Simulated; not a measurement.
**A series of single points on Ti**

System: Ti (3 atoms in the cell).
Method: DFT PBE, scalar-relativistic, plane waves, PAW, PAW set soft_1, no spin polarisation.

The 6 runs differ only in the geometry, by a strain of the cell at fixed fractional positions. Against run 3, the strain is εzz = η. The structure derives from a Materials Project entry.

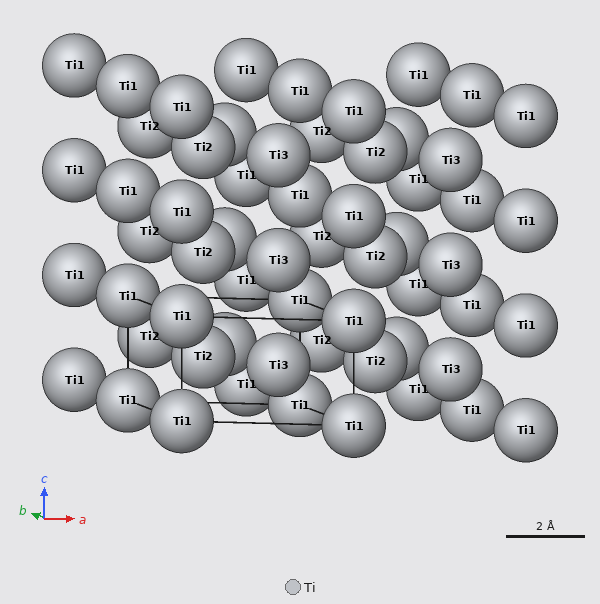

Figure 1. The structure of run 3 (spheres-only view of the cell of the calculation, repeated 2 × 2 × 3, seen slightly off an axis; atoms are numbered from 1 in the order of the input). An atom can appear more than once, as a periodic image.

## Input of run 3
```yaml
crystal:
  lattice:
    - [4.5333, 0.0, 0.0]
    - [-2.26665, 3.925952963, 0.0]
    - [0.0, 0.0, 2.7185]
  atoms:
    - { symbol: Ti, position: [0.0, 0.0, 0.0] }
    - { symbol: Ti, position: [0.3333333333, 0.6666666667, 0.5] }
    - { symbol: Ti, position: [0.6666666667, 0.3333333333, 0.5] }
basis:
  ecutwfc: 520.0
kpoints:
  mp_grid: { grid: [12, 12, 14] }
hamiltonian:
  xc: pbe
  pseudopotentials: { kind: paw, paw: { folder: soft_1 } }
scf:
  occupations: { method: gaussian, width: 0.15 }
output:
  forces: true
  stress: true
  eigenvalues: true
```

Command:
```bash
dft run input.yaml --threads 2 --pin off --max-ram 4096MiB --backend cpu --events-out ev --progress --plain --runs-dir out
```

Run 2 differs from it as follows:
```diff
-    - [0.0, 0.0, 2.7185]
+    - [0.0, 0.0, 2.6052]
```

## Results, with one run withheld

```csv
run,strain parameter η (%),"free energy per atom, from the lowest run given (meV)",pressure (GPa)
1,−8.3318,232.68,22.19
2,−4.1677,?,?
3,0.0000,27.69,7.84
4,4.1663,0.00,2.30
5,8.3318,15.00,−2.12
6,16.6673,133.52,−8.23
```

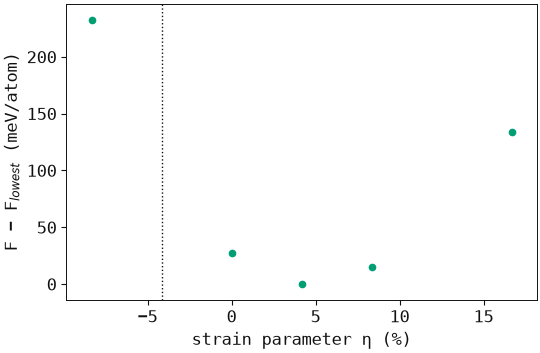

Figure 2. Free energy per atom of the runs given; the dotted line marks run 2.

What should run 2 give?

A cubic polynomial in the coordinate, fitted to the 5 runs given, misses them by at most 0.69 meV per atom. With x = η − 4.1667, it reads F = 0.6881 − 1.2153 x + 1.1679 x² − 0.017625 x³ (meV per atom). At run 2 it gives 102.15 meV per atom, and the run itself gives 108.15. The fit has its minimum at η = 4.6933 %. The fit misses that run by 6.00 meV per atom.

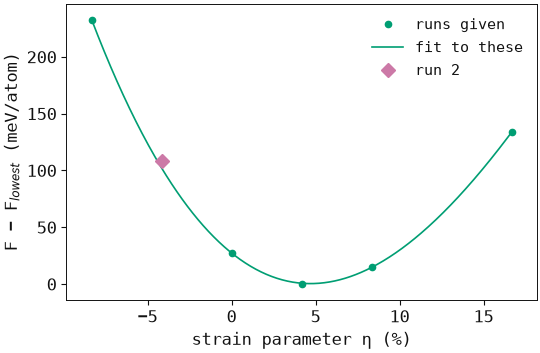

Figure 3. The fit and the withheld run.

## Output, shortened to warnings, some set-up lines, iterations and results (run 2)
```
Basis set: ecut = 520 eV, 1263 PW (Γ), exchange–correlation on 72×72×40 points (8 copies of the dense FFT grid, shifted against one another)
Symmetry: 24 space group operations
k-points: 152 of 2016
Initial density: superposition of atomic densities (chi_scale 0.1, normalization cell)
[...]
SCF iter   1: F=—  HF=-7499.263190 eV  |F-HF|=—  |Δ(HF+E_count)|=         —  Δρ=5.99e-2  dr2=1.77e0  ethr=3.10e-3  ⟨swp⟩=3.3  Hψ=11415  notcnv=0
SCF iter   2: F=—  HF=-7498.848889 eV  |F-HF|=—  |Δ(HF+E_count)|=   4.14e-1  Δρ=3.20e-2  dr2=5.58e-1  ethr=3.10e-3  ⟨swp⟩=2.0  Hψ=5815  notcnv=0
SCF iter   3: F=—  HF=-7498.707818 eV  |F-HF|=—  |Δ(HF+E_count)|=   1.41e-1  Δρ=2.97e-3  dr2=5.59e-3  ethr=1.55e-3  ⟨swp⟩=2.2  Hψ=5100  notcnv=0
SCF iter   4: F=—  HF=-7498.708819 eV  |F-HF|=—  |Δ(HF+E_count)|=   1.00e-3  Δρ=8.61e-4  dr2=4.52e-4  ethr=1.55e-5  ⟨swp⟩=2.3  Hψ=4771  notcnv=0
SCF iter   5: F=—  HF=-7498.708838 eV  |F-HF|=—  |Δ(HF+E_count)|=   1.97e-5  Δρ=3.57e-4  dr2=6.50e-5  ethr=1.26e-6  ⟨swp⟩=2.0  Hψ=4378  notcnv=0
SCF iter   6: F=—  HF=-7498.708790 eV  |F-HF|=—  |Δ(HF+E_count)|=   4.81e-5  Δρ=7.83e-5  dr2=2.25e-6  ethr=1.81e-7  ⟨swp⟩=2.2  Hψ=4589  notcnv=0
SCF iter   7: F=—  HF=-7498.708790 eV  |F-HF|=—  |Δ(HF+E_count)|=   3.26e-8  Δρ=2.19e-5  dr2=2.10e-7  ethr=6.25e-9  ⟨swp⟩=2.1  Hψ=4276  notcnv=0
SCF iter   8: F=-7498.708790 eV  HF=-7498.708790 eV  |F-HF|=1.33e-9  |Δ(HF+E_count)|=   1.60e-8  Δρ=2.08e-6  dr2=1.96e-9  ethr=2.78e-10  ⟨swp⟩=4.6  Hψ=12477  notcnv=0
SCF 1 converged in 8 iterations: F = -7498.708790 eV  dr2 = 1.96e-9
SCF converged after 8 iterations
Free energy (F): -7498.708790 eV
Harris-Foulkes:  -7498.708790 eV  (|F-HF|=1.33e-9)
Internal energy: -7498.669821 eV  (E = F + TS)
E sigma→0 (E₀):  -7498.689305 eV
Entropy (-TS):   -0.038969 eV (-12.990 meV/atom)
Fermi energy:    14.967639 eV
--- Per-component energies (eV) ---
  E_band       = -403.916015
  E_kinetic    = 853.402582
  E_local      = -2435.451331  (includes V_loc(G=0)·N_el)
  E_nonlocal   = 183.734821
  E_hartree    = 980.269221
  E_xc         = -351.527279
  E_vxc        = -440.523821  (∫ρ·V_xc dr)
  E_paw        = -3128.805433  (= ΣΔE_a)
  E_vpaw       = -525.616287  (= ΣTr[D̂ρ^β])
  E_aug_tail   = -0.000090  (compensation charges beyond the density's cutoff)
  E_ewald      = -3600.292311
  E_smearing   = -0.038969  (= −TS)
  E_closure    = 0.000000  (closes the sum)
  Σ components = -7498.708790   (vs F -7498.708790, Δ=0.00e0)
--- Forces (eV/Å), atoms counted from 1 ---
  atom   1  Ti     0.00000000     0.00000000     0.00000000
  atom   2  Ti     0.00000000     0.00000000     0.00000000
  atom   3  Ti    -0.00000000    -0.00000000    -0.00000000
  max |Σ_I F_I| component: 7.40e-17 eV/Å
--- Stress (GPa, compression-positive) ---
        9.090590       0.000000      -0.000000
        0.000000       9.090590      -0.000000
       -0.000000      -0.000000      25.694555
  P = ⅓ Tr σ = 14.6252 GPa (146.252 kbar)
```

Timing: 6 timed runs behind this (PBE single point; inputs of 3 atoms) needed 10 to 16 s of wall time each (median 13 s), on 2 threads of Arm Neoverse N1. The hosts were shared, and the program was a development build.
